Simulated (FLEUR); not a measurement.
**SbAs: 5 runs along one coordinate**

System: SbAs (R3m, 2 atoms in the cell).
Method: Kohn-Sham DFT of a periodic cell, r2SCAN, all-electron, no spin polarisation (FLEUR MaX-R8.1 (later development tree)).

The 5 runs differ only in the geometry, by an even scaling of the cell at fixed fractional positions. The structure derives from a Materials Project entry.

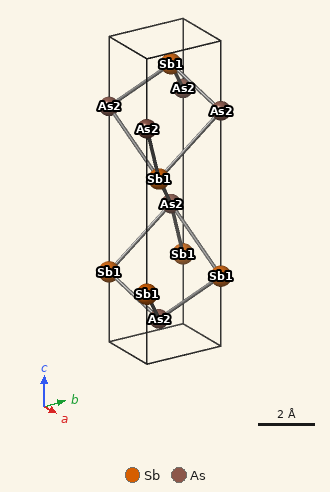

Figure 1. The structure of run 3 (ball-and-stick view of the cell 3 times as large as that of the calculation, set on its symmetry axes, seen slightly off an axis; atoms are numbered from 1 in the order of the input).

### Input of run 3
```
<?xml version="1.0" encoding="UTF-8" standalone="no"?>
<fleurInput fleurInputVersion="0.39">
   <comment>
      SbAs                                                                                                
   </comment>
   <calculationSetup>
      <cutoffs Kmax="4.36" Gmax="13.5" GmaxXC="13.5" numbands="0"/>
      <scfLoop itmax="60" minDistance="0.00001" maxIterBroyd="15" imix="Anderson" alpha="0.05" precondParam="0.0" spinf="2.0" sdNocoIR="T"/>
      <coreElectrons ctail="F" frcor="F" kcrel="0" coretail_lmax="0"/>
      <xcFunctional name="LibXC" relativisticCorrections="F">
         <LibXCName exchange="mgga_x_r2scan" correlation="mgga_c_r2scan"/>
         <AuxGGA exchange="117" correlation="130"/>
      </xcFunctional>
      <magnetism jspins="1"/>
      <soc l_soc="F" theta="0.0" phi="0.0" spav="F"/>
      <expertModes spex="0" secvar="F"/>
      <geometryOptimization l_f="F" forcealpha="1.0" forcemix="BFGS" epsdisp="0.00001" epsforce="0.00001"/>
      <ldaU l_linMix="F" mixParam="0.05" spinf="1.0"/>
   </calculationSetup>
   <cell>
      <bzIntegration valenceElectrons="42.0" mode="hist" fermiSmearingEnergy="0.00183747">
         <kPointListSelection listName="default-1"/>
         <!-- k-points included here -->
         <xi:include xmlns:xi="http://www.w3.org/2001/XInclude" href="kpts.xml"> </xi:include>
      </bzIntegration>
      <!-- symmetry operations included here -->
      <xi:include xmlns:xi="http://www.w3.org/2001/XInclude" href="sym.xml"> </xi:include>
      <bulkLattice scale="1.0000000000">
         <bravaisMatrix>
            <row-1>    3.8412729799977785     2.2177599890996036     7.0233453432494493</row-1>
            <row-2>   -3.8412729799977785     2.2177599890996036     7.0233453432494493</row-2>
            <row-3>    0.0000000000000000    -4.4355199780102339     7.0233453432494493</row-3>
         </bravaisMatrix>
      </bulkLattice>
   </cell>
   <atomSpecies>
      <species name="Antimony (Sb)" element="Sb" atomicNumber="51">
         <mtSphere radius="2.38" gridPoints="813" logIncrement="0.016"/>
         <atomicCutoffs lmax="10" lnonsphr="8"/>
         <electronConfig flipSpins="F">
            <coreConfig>(1s1/2) (2s1/2) (2p1/2) (2p3/2) (3s1/2) (3p1/2) (3p3/2) (4s1/2) (3d3/2) (3d5/2)</coreConfig>
            <valenceConfig>(4p1/2) (4p3/2) (5s1/2) (4d3/2) (4d5/2) (5p1/2) (5p3/2)</valenceConfig>
            <stateOccupation state="(5p1/2)" spinUp="0.500000" spinDown="0.500000"/>
            <stateOccupation state="(5p3/2)" spinUp="1.000000" spinDown="1.000000"/>
         </electronConfig>
         <energyParameters s="5" p="5" d="5" f="4"/>
         <lo type="SCLO" l="1" n="4" eDeriv="0"/>
         <lo type="SCLO" l="1" n="4" eDeriv="1"/>
         <lo type="SCLO" l="2" n="4" eDeriv="0"/>
         <lo type="SCLO" l="2" n="4" eDeriv="1"/>
         <lo type="SCLO" l="0" n="5" eDeriv="2"/>
         <lo type="SCLO" l="3" n="4" eDeriv="2"/>
      </species>
      <species name="Arsenic (As)" element="As" atomicNumber="33">
         <mtSphere radius="2.25" gridPoints="767" logIncrement="0.016"/>
         <atomicCutoffs lmax="9" lnonsphr="7"/>
         <electronConfig flipSpins="F">
            <coreConfig>(1s1/2) (2s1/2) (2p1/2) (2p3/2) (3s1/2)</coreConfig>
            <valenceConfig>(3p1/2) (3p3/2) (4s1/2) (3d3/2) (3d5/2) (4p1/2) (4p3/2)</valenceConfig>
            <stateOccupation state="(4p1/2)" spinUp="0.500000" spinDown="0.500000"/>
            <stateOccupation state="(4p3/2)" spinUp="1.000000" spinDown="1.000000"/>
         </electronConfig>
         <energyParameters s="4" p="4" d="3" f="4"/>
         <lo type="SCLO" l="1" n="3" eDeriv="0"/>
         <lo type="SCLO" l="1" n="3" eDeriv="1"/>
         <lo type="HELO" l="2" n="4" eDeriv="0"/>
         <lo type="HELO" l="2" n="4" eDeriv="1"/>
         <lo type="SCLO" l="0" n="4" eDeriv="2"/>
         <lo type="SCLO" l="3" n="4" eDeriv="2"/>
      </species>
   </atomSpecies>
   <atomGroups>
      <atomGroup species="Antimony (Sb)">
         <relPos label="                   1">-.2290984100 -.2290984100 -.2290984100</relPos>
         <force calculate="T" relaxXYZ="TTT"/>
      </atomGroup>
      <atomGroup species="Arsenic (As)">
         <relPos label="                   2">.2291004100 .2291004100 .2291004100</relPos>
         <force calculate="T" relaxXYZ="TTT"/>
      </atomGroup>
   </atomGroups>
   <output dos="F" band="F" slice="F">
      <checks vchk="F" cdinf="F"/>
      <bandDOS minEnergy="-.5*Htr" maxEnergy="0.5*Htr" sigma="0.015" storeEVData="T"/>
      <vacuumDOS vacdos="F" integ="F" star="F" nstars="0" locx1="0.0" locy1="0.0" locx2="0.0" locy2="0.0" nstm="0" tworkf="0.0"/>
      <unfoldingBand unfoldBand="F" supercellX="1" supercellY="1" supercellZ="1"/>
      <plotting iplot="0" polar="F">
         <plot TwoD="T" vec1="  1.0  0.0  0.0" vec2="  0.0  1.0  0.0" vec3="  0.0  0.0  1.0" zero="  0.0  0.0  0.0" file="plot"/>
      </plotting>
      <chargeDensitySlicing numkpt="0" minEigenval="0.0" maxEigenval="0.0" nnne="0" pallst="F"/>
      <specialOutput eonly="F"/>
      <moessbauerParams electricFieldGradient="T" isomerShift="T" coreHyperfine="T" valenceHyperfine="T"/>
      <magneticCircularDichroism mcd="F" energyLo="-10.0" energyUp="0.0"/>
   </output>
  <!-- We include the file relax.xml here to enable relaxations (see documentation) -->
  <xi:include xmlns:xi="http://www.w3.org/2001/XInclude" href="relax.xml"> <xi:fallback/> </xi:include>
</fleurInput>
```

Command:
```bash
inpgen -f crystal.txt -profile fastHighL; fleur_MPI
```

Run 4 has the same physical settings and fractional positions; its lattice vectors (Å) are:
```
   2.059463    1.189032    3.765502
  -2.059463    1.189032    3.765502
   0.000000   -2.378064    3.765502
```

### Results, with one run withheld

| run | volume per atom (Å³) | free energy per atom, from the lowest run given (meV) |
| --- | --- | --- |
| 1 | 25.003 | 19.59 |
| 2 | 25.535 | 8.05 |
| 3 | 26.599 | 0.00 |
| 4 | 27.663 | ? |
| 5 | 28.194 | 18.32 |

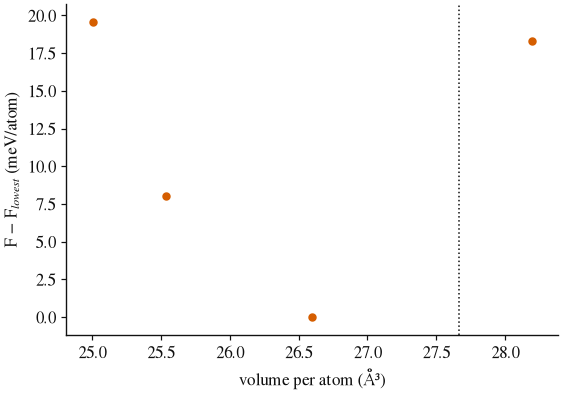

Figure 2. Free energy per atom of the runs given; the dotted line marks run 4.

What should run 4 give?

A quadratic polynomial in V^(−2/3) (the Birch–Murnaghan form), fitted to the 4 runs given, misses them by at most 0.03 meV per atom. With x = V^(−2/3) − 0.11311 Å⁻², it reads F = 0.46155 + 1373.5 x + 9.3755e+05 x² (meV per atom). At run 4 it gives 8.67 meV per atom, and the run itself gives 8.70. The fit has its minimum at 26.545 Å³ per atom, where V d²F/dV² gives 63.5 GPa. Cell shape and fractional positions are held, so this is the stiffness under even scaling; the relaxed bulk modulus wasn't computed.

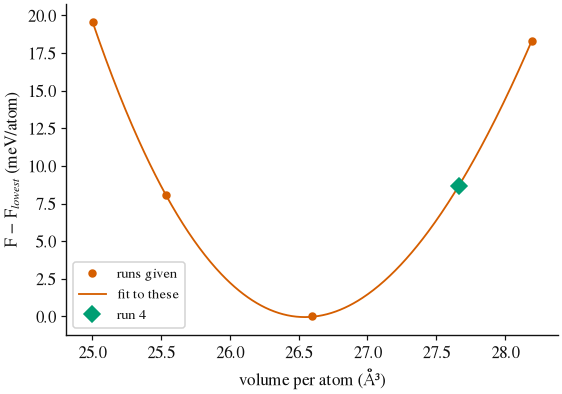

Figure 3. The fit and the withheld run.

### End of the output (run 4)
```
[...]
The functional 'Perdew, Burke & Ernzerhof' is a correlation functional, it belongs to the 'GGA' family and is defined in the reference(s):
[1] J. P. Perdew, K. Burke, and M. Ernzerhof.,  Phys. Rev. Lett. 77, 3865 (1996)
[2] J. P. Perdew, K. Burke, and M. Ernzerhof.,  Phys. Rev. Lett. 78, 1396 (1997)
 Using same functional for VXC and EXC

 Iteration:    17   Distance:       0.00006542 me/bohr^3
The functional 'Hammer, Hansen, and Norskov' is an exchange functional, it belongs to the 'GGA' family and is defined in the reference(s):
[1] B. Hammer, L. B. Hansen, and J. K. Nørskov.,  Phys. Rev. B 59, 7413 (1999)
The functional 'Perdew, Burke & Ernzerhof' is a correlation functional, it belongs to the 'GGA' family and is defined in the reference(s):
[1] J. P. Perdew, K. Burke, and M. Ernzerhof.,  Phys. Rev. Lett. 77, 3865 (1996)
[2] J. P. Perdew, K. Burke, and M. Ernzerhof.,  Phys. Rev. Lett. 78, 1396 (1997)
 Using same functional for VXC and EXC

 Iteration:    18   Distance:       0.00002726 me/bohr^3
The functional 'Hammer, Hansen, and Norskov' is an exchange functional, it belongs to the 'GGA' family and is defined in the reference(s):
[1] B. Hammer, L. B. Hansen, and J. K. Nørskov.,  Phys. Rev. B 59, 7413 (1999)
The functional 'Perdew, Burke & Ernzerhof' is a correlation functional, it belongs to the 'GGA' family and is defined in the reference(s):
[1] J. P. Perdew, K. Burke, and M. Ernzerhof.,  Phys. Rev. Lett. 77, 3865 (1996)
[2] J. P. Perdew, K. Burke, and M. Ernzerhof.,  Phys. Rev. Lett. 78, 1396 (1997)
 Using same functional for VXC and EXC

 Iteration:    19   Distance:       0.00001063 me/bohr^3
The functional 'Hammer, Hansen, and Norskov' is an exchange functional, it belongs to the 'GGA' family and is defined in the reference(s):
[1] B. Hammer, L. B. Hansen, and J. K. Nørskov.,  Phys. Rev. B 59, 7413 (1999)
The functional 'Perdew, Burke & Ernzerhof' is a correlation functional, it belongs to the 'GGA' family and is defined in the reference(s):
[1] J. P. Perdew, K. Burke, and M. Ernzerhof.,  Phys. Rev. Lett. 77, 3865 (1996)
[2] J. P. Perdew, K. Burke, and M. Ernzerhof.,  Phys. Rev. Lett. 78, 1396 (1997)
 Using same functional for VXC and EXC

 Iteration:    20   Distance:       0.00000408 me/bohr^3

 ********************************************************************
 Run finished successfully
 Stop message:
   all done
 ********************************************************************
```

Timing: 5 timed runs behind this (r2SCAN equation of state; inputs of 2 atoms) needed 3.7 to 5.4 min of wall time each (median 5.1 min), on one thread of Arm Neoverse V2. The hosts were shared, so the times are rough.
